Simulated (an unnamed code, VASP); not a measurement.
# ZnO (zincite) in two plane-wave programs

Wanted: the spread between two codes on one cell, functional and k mesh. The cell comes out of the VASP series on this material, whose earlier steps may have relaxed, scaled or displaced it; both programs get it as it stands.

Calculated with the unnamed code; plane waves, with VASP 6.6.1 beside it; relaxation of cell and atoms at LDA and relaxation of cell and atoms at r2SCAN with rVV10.

## Step 1: Starting point

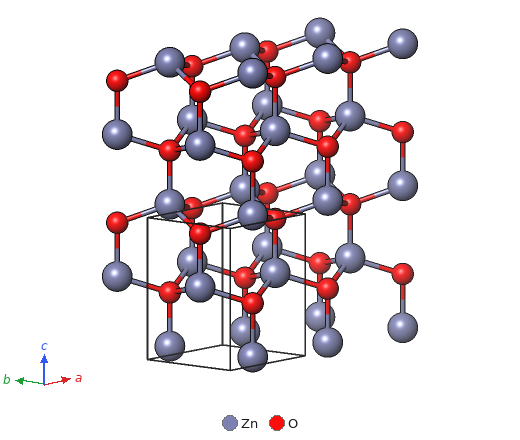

The cell as given, from a free direction (zinc blue, oxygen red). 3×2×2 cells are drawn. Some periodic images of atoms are drawn too.

As a file:

```cif
data_structure
_symmetry_space_group_name_H-M 'P6_3mc'
_symmetry_Int_Tables_number 186
_cell_length_a 3.1957
_cell_length_b 3.1957
_cell_length_c 5.1657
_cell_angle_alpha 90.000
_cell_angle_beta 90.000
_cell_angle_gamma 120.000
_cell_volume 45.69
loop_
_atom_site_label
_atom_site_type_symbol
_atom_site_symmetry_multiplicity
_atom_site_Wyckoff_symbol
_atom_site_fract_x
_atom_site_fract_y
_atom_site_fract_z
_atom_site_occupancy
Zn1 Zn 2 b 0.66667 0.33333 0.00027 1
O1 O 2 b 0.33333 0.66667 0.87874 1
```

## Step 2: unnamed code: relaxation of cell and atoms, LDA

The unnamed code runs on its default PAW (the set named soft_2) files.

The relaxed volume is the usual yardstick between codes: its relative difference is about their pressure difference at one cell divided by the bulk modulus.

The input, input.yaml:

```yaml
crystal:
  lattice:
    - [3.1956798486, 0.0, 0.0]
    - [-1.5978399243, 2.7675399312, 0.0]
    - [0.0, 0.0, 5.1657050116]
  atoms:
    - { symbol: Zn, position: [0.6666666667, 0.3333333333, 0.0002688976] }
    - { symbol: Zn, position: [0.3333333333, 0.6666666667, 0.5002688976] }
    - { symbol: O, position: [0.3333333333, 0.6666666667, 0.8787411024] }
    - { symbol: O, position: [0.6666666667, 0.3333333333, 0.3787411024] }
hamiltonian:
  xc: lda
  pseudopotentials: { kind: paw }
kpoints:
  mp_grid: { grid: [12, 12, 6] }
scf:
  occupations: { method: gaussian, width: 0.03 }
relax:
  f_tol: 0.01
  max_steps: 60
  cell: { stress_tol: 0.05 }
output:
  forces: true
  stress: true
  write_density: true
  write_potential: true
  elf: true
  volumetric_format: npy
```

The run is started by

```bash
dft run input.yaml --threads 4 --pin off --max-ram 9216MiB --backend cpu --events-out ev --progress --plain --runs-dir out
```

Numbers of over 12 decimals in the logs are rounded to 6 here.

What it wrote:

```text
Engine: dft, aarch64-unknown-linux-gnu
Pseudopotentials: kind: paw
Pseudopotential: Zn, paw, valence charge 12, recommended cutoff 420 eV (normal), Zn.paw
Pseudopotential: O, paw, valence charge 6, recommended cutoff 420 eV (normal), O.paw
Functional definition: SPW92
  exchange = slater_x
  correlation = pw_c
Crystal: 4 atoms, lattice volume = 45.686 Å³
Basis set: ecut = 420 eV, 917 PW (Γ)
Bands: 22, of which v1, the nominal top of the filled ones, is band 18 counted from 1 (17 counted from 0)
Symmetry: 12 space group operations
Space group: P63mc (ITA 186), of the structure as read, at distance tolerance 3.6e-5 Å
k-points: 76 of 864 (time reversal used)
Non-local potential: Zn, projectors of the file, l = 0: 2, l = 1: 2, l = 2: 3, l = 3: 1
Non-local potential: O, projectors of the file, l = 0: 2, l = 1: 2, l = 2: 1
PAW form: soft (Blöchl's): semilocal exchange-correlation on the pseudo side does not see the compensation charge
PAW frozen core: Zn, regenerated for the run's functional, and the local potential with it (the file was generated under x = pbe(κ = 0.804, μ = 0.219515), c = pbe(β = 0.066725))
PAW frozen core: O, regenerated for the run's functional, and the local potential with it (the file was generated under x = pbe(κ = 0.804, μ = 0.219515), c = pbe(β = 0.066725))
PAW one-centre angular grid: Zn, 590 points (default); XC on 64 Gauss nodes
PAW one-centre angular grid: O, 110 points (default); XC on 64 Gauss nodes
Initial density: superposition of atomic densities (neutral atoms: chi_scale 0, normalization atom), corrected by the library's trained network
Initial wavefunctions: pseudopotential atomic-orbital guess
Functional: x = slater, c = lda
SCF iter   1: F=—  HF=-7603.973694 eV  |F-HF|=—  |Δ(HF+E_count)|=         —  Δρ=1.85e-2  dr2=1.31e-1  ethr=1.77e-3  ⟨swp⟩=6.1  Hψ=7465  notcnv=0
preconditioner: auto → Resta (q_TF=auto, 2.622 Å⁻¹)  ε∞=7.6  [insulator: Δε(μ)=0.614 eV  Ē_g=12.791 eV  σ=0.030 eV  W_gap=1.00  n_scr=22 (ndim 8)  ℏωp=33.0 eV  f_vac=0.029  D(μ)=0.00/eV (n_scr^D=0)  ε∞_Penn≈7.6]
SCF iter   2: F=—  HF=-7603.939484 eV  |F-HF|=—  |Δ(HF+E_count)|=   3.42e-2  Δρ=3.71e-3  dr2=2.60e-3  ethr=3.64e-4  ⟨swp⟩=3.0  Hψ=3953  notcnv=0
SCF iter   3: F=—  HF=-7603.938761 eV  |F-HF|=—  |Δ(HF+E_count)|=   7.22e-4  Δρ=2.11e-3  dr2=1.12e-3  ethr=7.23e-6  ⟨swp⟩=1.0  Hψ=1672  notcnv=0
SCF iter   4: F=—  HF=-7603.938480 eV  |F-HF|=—  |Δ(HF+E_count)|=   2.81e-4  Δρ=7.56e-4  dr2=1.48e-4  ethr=3.10e-6  ⟨swp⟩=2.1  Hψ=2849  notcnv=0
SCF iter   5: F=—  HF=-7603.938392 eV  |F-HF|=—  |Δ(HF+E_count)|=   8.83e-5  Δρ=1.95e-4  dr2=1.29e-5  ethr=4.10e-7  ⟨swp⟩=2.0  Hψ=2887  notcnv=0
SCF iter   6: F=—  HF=-7603.938398 eV  |F-HF|=—  |Δ(HF+E_count)|=   6.31e-6  Δρ=2.62e-5  dr2=2.32e-7  ethr=3.59e-8  ⟨swp⟩=2.9  Hψ=3113  notcnv=0
SCF iter   7: F=-7603.938398 eV  HF=-7603.938398 eV  |F-HF|=1.88e-8  |Δ(HF+E_count)|=   5.23e-8  Δρ=8.36e-6  dr2=3.15e-8  ethr=2.78e-10  ⟨swp⟩=7.8  Hψ=12212  notcnv=0
SCF 1 converged in 7 iterations: F = -7603.938398 eV  dr2 = 3.15e-8
  Residual-converged pass: ⟨swp⟩=1.0  Hψ=1977  notcnv=0  max |occ|·‖R‖ = 6.9e-9 eV (tolerance 1.0e-8 eV)  dr2=3.15e-8  dr2_onsite=1.64e-8  max |Δocc| = 4.5e-87
  greatest PAW one-centre occupation: 0.987 electrons in one spin orbital (limit 2), on the Zn atom at site 1 (counted from 0), in its partial waves of l = 2
relax step   1: F+E_penalty+E_count = -7603.93839846 eV  Δ(F+E_penalty+E_count) = +0.000e0 eV  max|allowed force component| = 4.284e-5 eV/Å  Δτ_max = 0.0000 Å  P = -1.271 GPa  Ω = 45.686 Å³  (7 SCF iters, dr2 threshold 1.00e-7 eV, accepted)
[...]
relax step   2: F+E_penalty+E_count = -7603.94055578 eV  Δ(F+E_penalty+E_count) = -2.157e-3 eV  max|allowed force component| = 2.390e-4 eV/Å  Δτ_max = 0.0001 Å  P = -0.601 GPa  Ω = 45.502 Å³  energy of the carried Pulay correction = +1.080e-3 eV  (5 SCF iters, dr2 threshold 4.00e-7 eV, accepted)
[...]
relax step   3: F+E_penalty+E_count = -7603.94182737 eV  Δ(F+E_penalty+E_count) = -1.272e-3 eV  max|allowed force component| = 1.106e-3 eV/Å  Δτ_max = 0.0000 Å  P = +0.007 GPa  Ω = 45.338 Å³  energy of the carried Pulay correction = +2.045e-3 eV  (5 SCF iters, dr2 threshold 4.00e-7 eV, accepted)
[...]
relax step   4: F+E_penalty+E_count = -7603.93990877 eV  Δ(F+E_penalty+E_count) = +1.919e-3 eV  max|allowed force component| = 9.976e-4 eV/Å  Δτ_max = 0.0000 Å  P = -0.059 GPa  Ω = 45.338 Å³  stress off target by 6.24e-2 GPa  SCF on the basis re-selected at this cell (its energy is not comparable with the rows above)  (7 SCF iters)
[...]
relax step   5: F+E_penalty+E_count = -7603.94000510 eV  Δ(F+E_penalty+E_count) = -9.632e-5 eV  max|allowed force component| = 1.054e-3 eV/Å  Δτ_max = 0.0001 Å  P = -0.001 GPa  Ω = 45.322 Å³  energy of the carried Pulay correction = +9.307e-5 eV  (4 SCF iters, dr2 threshold 9.75e-9 eV, accepted)
[...]
relax step   6: F+E_penalty+E_count = -7603.93991883 eV  Δ(F+E_penalty+E_count) = +8.626e-5 eV  max|allowed force component| = 1.064e-3 eV/Å  Δτ_max = 0.0000 Å  P = -0.002 GPa  Ω = 45.322 Å³  stress off target by 2.82e-3 GPa  SCF on the basis re-selected at this cell (its energy is not comparable with the rows above)  (4 SCF iters)
basis re-selected at this cell: Δ(F+E_penalty+E_count) = +8.626e-5 eV, ΔP = -0.001 GPa vs the last step (what re-selecting the basis moved, of the pressure what is left beyond the Pulay correction that the steps carried, after the strain that the cell walked since its last selection, with what the two solves' SCF thresholds leave and, on support functions, any second-order correction that the steps lacked; it is no m [...]
SCF converged after 4 iterations
Free energy (F): -7603.939919 eV
Harris-Foulkes:  -7603.939919 eV  (|F-HF|=4.55e-12)
Internal energy: -7603.939919 eV  (E = F + TS)
E sigma→0 (E₀):  -7603.939919 eV
Fermi energy:    7.936627 eV
--- Per-component energies (eV) ---
  E_band       = 69.726389
  E_kinetic    = 612.156041
  E_local      = -3933.134671  (includes V_loc(G=0)·N_el)
  E_nonlocal   = 1344.262569
  E_hartree    = 1610.483006
  E_xc         = -414.684627
  E_vxc        = -291.893384  (∫ρ·V_xc dr)
  E_paw        = -3814.696820  (= ΣΔE_a)
  E_vpaw       = -882.634430  (= ΣTr[D̂ρ^β])
  E_aug_tail   = 0.004367  (compensation charges beyond the density's cutoff)
  E_ewald      = -3011.637911
  E_core_change = 3.308126  (= ΣΔE_core)
  E_smearing   = -0.000000  (= −TS)
  E_closure    = -0.000000  (closes the sum)
  Σ components = -7603.939919   (vs F -7603.939919, Δ=0.00e0)
--- Forces (eV/Å), atoms counted from 1 ---
  atom   1  Zn     0.00000000     0.00000000     0.00104655
  atom   2  Zn    -0.00000000    -0.00000000     0.00104655
  atom   3  O      0.00000000     0.00000000    -0.00108231
  atom   4  O     -0.00000000    -0.00000000    -0.00108231
  max |Σ_I F_I| component: 7.15e-5 eV/Å
--- Stress (GPa, compression-positive) ---
       -0.002818      -0.000000       0.000000
        0.000000      -0.002818       0.000000
        0.000000       0.000000      -0.001311
  P = ⅓ Tr σ = -0.0023 GPa (-0.023 kbar)
--- Band table (eV; the first three rows and the last of 76) ---
  k-point 0: bands = [... 14 lower, 6.6772, 7.4299, 7.5358, 7.5358, 8.3367, 12.8274, 15.7302, 20.5258]
  k-point 1: bands = [... 14 lower, 6.7348, 6.8678, 7.4794, 7.4794, 8.9832, 12.5819, 15.9454, 20.5289]
  k-point 2: bands = [... 14 lower, 6.8938, 6.8938, 7.3237, 7.3237, 9.9946, 11.9305, 16.5679, 19.0058]
  k-point 75: bands = [... 14 lower, 4.6521, 4.6521, 6.1641, 6.1641, 15.4546, 15.4546, 15.6172, 15.6172]
--- Relaxed structure (4 steps of the walk, 4 accepted, 2 SCFs on fresh bases) ---
  F+E_penalty+E_count = -7603.93991883 eV   max|allowed force component| = 1.064e-3 eV/Å   (the final SCF, on the basis selected at the relaxed cell)
  cell:  # Å, volume = 45.3218 Å³
    - [3.187059, 1.5951910778338009e-19, 3.136391998078924e-19]
    - [-1.593529, 2.760074, -1.5681959990394639e-19]
    - [5.069868269207705e-19, 0, 5.152241]
  atoms:
    - { symbol: Zn, position: [0.666667, 0.333333, 0.000274597] }
    - { symbol: Zn, position: [0.333333, 0.666667, 0.500275] }
    - { symbol: O, position: [0.333333, 0.666667, 0.878735] }
    - { symbol: O, position: [0.666667, 0.333333, 0.378735] }
```

Elapsed: 12 s, on 4 threads of Arm Neoverse V1, shared host; peak memory 0.42 GiB.

## Step 3: VASP: relaxation of cell and atoms, LDA

The same cell, functional (in two slightly different forms), mesh and smearing now go to VASP, with its own data sets and cutoff.

Lines of VASP's logs that name or quote its potential files are left out.

The input, INCAR:

```
SYSTEM = ZnO
PREC = Accurate
ENCUT = 520
EDIFF = 1E-07
NELM = 100
ISMEAR = 0
SIGMA = 0.03
LREAL = .FALSE.
ALGO = Normal
GGA = CA
NBANDS = 24
LORBIT = 11
LWAVE = .FALSE.
LCHARG = .FALSE.
KPAR = 8
IBRION = 2
NSW = 50
ISIF = 3
EDIFFG = -0.002
```

The input, POSCAR:

```
ZnO
1.0
    3.1956798486      0.0000000000      0.0000000000
   -1.5978399243      2.7675399312      0.0000000000
    0.0000000000      0.0000000000      5.1657050116
Zn O
2 2
Direct
    0.6666666667      0.3333333333      0.0002688976
    0.3333333333      0.6666666667      0.5002688976
    0.3333333333      0.6666666667      0.8787411024
    0.6666666667      0.3333333333      0.3787411024
```

The input, KPOINTS:

```
Automatic mesh
0
Gamma
12 12 6
0 0 0
```

Potentials, in the order of the species: Zn and O (LDA family, release 64).

The run is started by

```bash
mpirun -np 8 vasp_std
```

What it wrote:

```text
[banner, memory and clock lines left out]
running    8 mpi-ranks, on    1 nodes
 distrk:  each k-point on    1 cores,    8 groups
 distr:  one band on    1 cores,    1 groups

 POSCAR found type information on POSCAR ZnO
 POSCAR found :  2 types and       4 ions
|                                                                             |
|           W    W    AA    RRRRR   N    N  II  N    N   GGGG   !!!           |
|           W    W   A  A   R    R  NN   N  II  NN   N  G    G  !!!           |
|           W    W  A    A  R    R  N N  N  II  N N  N  G       !!!           |
|           W WW W  AAAAAA  RRRRR   N  N N  II  N  N N  G  GGG   !            |
|           WW  WW  A    A  R   R   N   NN  II  N   NN  G    G                |
|           W    W  A    A  R    R  N    N  II  N    N   GGGG   !!!           |
|                                                                             |
|     For optimal performance we recommend to set                             |
|       NCORE = 2 up to number-of-cores-per-socket                            |
|     NCORE specifies how many cores store one orbital (NPAR=cpu/NCORE).      |
|     This setting can greatly improve the performance of VASP for DFT.       |
|     The default, NCORE=1 might be grossly inefficient on modern             |
|     multi-core architectures or massively parallel machines. Do your        |
|     Unfortunately you need to use the default for GW and RPA                |
|     calculations (for HF NCORE is supported but not extensively tested      |
|     yet).                                                                   |
|                                                                             |

 LDA part: xc-table for (Slater(with rela. corr.)+CA(PZ))
 , standard interpolation
 POSCAR, INCAR and KPOINTS ok, starting setup
 FFT: planning ... GRIDC
 FFT: planning ... GRID_SOFT
 FFT: planning ... GRID
 WAVECAR not read
 entering main loop
       N       E                     dE             d eps       ncg     rms          rms(c)
DAV:   1     0.273270527424E+03    0.27327E+03   -0.18734E+04  3752   0.222E+03
DAV:   2     0.183032512435E+01   -0.27144E+03   -0.25778E+03  3984   0.423E+02
DAV:   3    -0.238535148661E+02   -0.25684E+02   -0.25489E+02  4160   0.138E+02
DAV:   4    -0.242304781553E+02   -0.37696E+00   -0.37680E+00  4216   0.175E+01
DAV:   5    -0.242327266590E+02   -0.22485E-02   -0.22485E-02  4184   0.130E+00    0.154E+01
DAV:   6    -0.210833078287E+02    0.31494E+01   -0.82794E+00  6272   0.658E+01    0.988E+00
DAV:   7    -0.212201449946E+02   -0.13684E+00   -0.25093E+00  3792   0.175E+01    0.576E+00
DAV:   8    -0.212095091601E+02    0.10636E-01   -0.65478E-01  4912   0.751E+00    0.168E+00
DAV:   9    -0.211564142191E+02    0.53095E-01   -0.12672E-01  5544   0.706E+00    0.335E-01
DAV:  10    -0.211587813757E+02   -0.23672E-02   -0.40698E-02  3688   0.145E+00    0.103E-01
DAV:  11    -0.211586864951E+02    0.94881E-04   -0.66434E-04  4336   0.234E-01    0.238E-02
DAV:  12    -0.211586889476E+02   -0.24526E-05   -0.46751E-05  4104   0.172E-01    0.901E-03
DAV:  13    -0.211586907997E+02   -0.18521E-05   -0.70959E-06  5704   0.773E-02    0.122E-02
DAV:  14    -0.211586886073E+02    0.21924E-05   -0.38801E-06  4856   0.197E-02    0.319E-03
DAV:  15    -0.211586885464E+02    0.60956E-07   -0.82975E-07  3880   0.732E-03
   1 F= -.21158689E+02 E0= -.21158689E+02  d E =-.211587E+02
 curvature:   0.00 expect dE= 0.000E+00 dE for cont linesearch  0.000E+00
 trial: gam= 0.00000 g(F)=  0.263E-06 g(S)=  0.232E-06 ort = 0.000E+00 (trialstep = 0.100E+01)
 search vector abs. value=  0.495E-06
 reached required accuracy - stopping structural energy minimisation
```

OUTCAR, selected parts (step 3):

```text
ion  position               nearest neighbor table
   1  0.667  0.333  0.000-   3 1.95   3 1.95   3 1.95   4 1.96
   2  0.333  0.667  0.500-   4 1.95   4 1.95   4 1.95   3 1.96
   3  0.333  0.667  0.879-   1 1.95   1 1.95   1 1.95   2 1.96
   4  0.667  0.333  0.379-   2 1.95   2 1.95   2 1.95   1 1.96

  LATTYP: Found a hexagonal cell.
 ALAT       =     3.1956798486
 C/A-ratio  =     1.6164651205

 Subroutine GETGRP returns: Found 12 space group operations
 (whereof  6 operations were pure point group operations)

The static configuration has the point symmetry C_3v.
 The point group associated with its full space group is C_6v.

 Found     76 irreducible k-points:

   k-points           NKPTS =     76   k-points in BZ     NKDIM =     76   number of bands    NBANDS=     24

   dimension x,y,z NGX =    24 NGY =   24 NGZ =   40
   dimension x,y,z NGXF=    48 NGYF=   48 NGZF=   80

   ENCUT  =  520.0 eV  38.22 Ry    6.18 a.u.   5.94  5.94  9.60*2*pi/ulx,y,z

   NELECT =      36.0000    total number of electrons

 k-points in reciprocal lattice and weights: Automatic mesh
   0.00000000  0.00000000  0.00000000       0.001
   0.08333333  0.00000000  0.00000000       0.007
   0.16666667  0.00000000  0.00000000       0.007
   0.25000000  0.00000000  0.00000000       0.007
   0.33333333  0.00000000  0.00000000       0.007
   0.41666667  0.00000000  0.00000000       0.007
   0.50000000  0.00000000  0.00000000       0.003
   0.08333333  0.08333333  0.00000000       0.007
   0.16666667  0.08333333  0.00000000       0.014
[...]
0.33333333  0.25000000  0.50000000       0.014
   0.33333333  0.33333333  0.50000000       0.002

 average (electrostatic) potential at core
       1 -36.7450       2 -36.7450       3 -74.0832       4 -74.0832

 E-fermi :   1.4207

 k-point     1 :       0.0000    0.0000    0.0000
  band No.  band energies     occupation
    ...
     14       0.4213      2.00000
     15       0.4213      2.00000
     16       1.1707      2.00000
     17       1.2730      2.00000
     18       1.2730      2.00000
     19       2.0699      0.00000
     20       6.5375      0.00000
     21       9.4498      0.00000
     22      14.1974      0.00000
     23      14.1974      0.00000
    ...

 k-point     2 :       0.0833    0.0000    0.0000
  band No.  band energies     occupation
    ...
     14       0.1509      2.00000
     15       0.3210      2.00000
     16       0.7877      2.00000
     17       1.1224      2.00000
     18       1.2198      2.00000
     19       2.6429      0.00000
     20       6.8442      0.00000
     21       9.4419      0.00000
     22      13.4168      0.00000
     23      14.2705      0.00000
    ...

 k-point     3 :       0.1667    0.0000    0.0000
  band No.  band energies     occupation
    ...
     14      -0.5375      2.00000
     15       0.0485      2.00000
     16       0.1420      2.00000
     17       0.9719      2.00000
     18       1.0692      2.00000
     19       3.5565      0.00000
     20       7.5898      0.00000
     21       9.4100      0.00000
     22      12.0847      0.00000
     23      13.8984      0.00000
    ...

  Total        0.0028169      0.0028169      0.0018449      0.0000000      0.0000000      0.0000000
  in kB        0.0987851      0.0987851      0.0646987      0.0000000      0.0000000      0.0000000
  external PRESSURE =       0.0874229 kB  Pullay stress =       0.0000000 kB

  energy-cutoff  :      520.00
  volume of cell :       45.69
      direct lattice vectors                 reciprocal lattice vectors
     3.195679849  0.000000000  0.000000000     0.312922460  0.180665867  0.000000000
    -1.597839924  2.767539931  0.000000000     0.000000000  0.361331733  0.000000000
     0.000000000  0.000000000  5.165705012     0.000000000  0.000000000  0.193584418

 POSITION                                       TOTAL-FORCE (eV/Angst)
 -----------------------------------------------------------------------------------
      1.59784      0.92251      0.00139         0.000000      0.000000      0.001167
     -0.00000      1.84503      2.58424        -0.000000      0.000000      0.001167
     -0.00000      1.84503      4.53932        -0.000000     -0.000000     -0.001167
      1.59784      0.92251      1.95646         0.000000     -0.000000     -0.001167
 -----------------------------------------------------------------------------------
    total drift:                                0.000001      0.000001     -0.000369

  FREE ENERGIE OF THE ION-ELECTRON SYSTEM (eV)
  ---------------------------------------------------
  free  energy   TOTEN  =       -21.1586885464 eV

  energy  without entropy=      -21.1586885464  energy(sigma->0) =      -21.15868855

 reached required accuracy - stopping structural energy minimisation

 total charge
# of ion       s       p       d       tot
------------------------------------------
    1        0.479   0.538   9.917  10.934
    2        0.479   0.538   9.917  10.934
    3        1.536   3.458   0.000   4.994
    4        1.536   3.458   0.000   4.994
--------------------------------------------------
tot          4.031   7.992  19.833  31.856

[... 3 further parts left out ...]
```

CONTCAR:

```
ZnO
   1.00000000000000
     3.1956798486000002    0.0000000000000000    0.0000000000000000
    -1.5978399243000001    2.7675399312000000    0.0000000000000000
     0.0000000000000000    0.0000000000000000    5.1657050116000001
  Zn              O
     2     2
Direct
     0.6666666667000030    0.3333333332999970    0.0002688976000016
     0.3333333332999970    0.6666666667000030    0.5002688976000016
     0.3333333332999970    0.6666666667000030    0.8787411023999994
     0.6666666667000030    0.3333333332999970    0.3787411023999994
```

## Step 4: Comparison

Known differences besides the PAW data sets themselves: the two LDA forms differ slightly; both relaxations stop at a tolerance, which leaves soft axes loose, and VASP keeps its plane-wave basis; the cutoff is 420 eV in the unnamed code and 520 eV in VASP; the unnamed code makes its cores anew for this functional, VASP keeps those of its LDA data sets; the unnamed code adds a Pulay correction to the stress that steers its cell, VASP none. Total energies have different zeros and are not compared.

Both answers:

| quantity | unnamed code | VASP | difference |
| --- | --- | --- | --- |
| volume (Å³) | 45.32 | 45.69 | -0.80 % |
| edge a after relaxation, in the typed setting (Å) | 3.187 | 3.196 | -0.27 % |
| edge c after relaxation, in the typed setting (Å) | 5.152 | 5.166 | -0.26 % |

The walks stopped with 0.00 GPa left in the unnamed code and 0.01 GPa in VASP; each walk ends within a tolerance, so the volume difference is uncertain by about these residues over the bulk modulus, most in soft cells.

(Continued in part 2 of 2.)

[Lines on the potential files, build, host, timing and source positions are cut from VASP's logs without a mark.]

[Logs are printed without paths, hosts, clocks, repeated set-up lines and the standing remarks that a program may print on its own settings, such as how far it seeks lower states.]

[Hosts, paths, dates, database ids (printed as entryN), source tags and the programs' standing remarks are cut or masked in the printed files.]
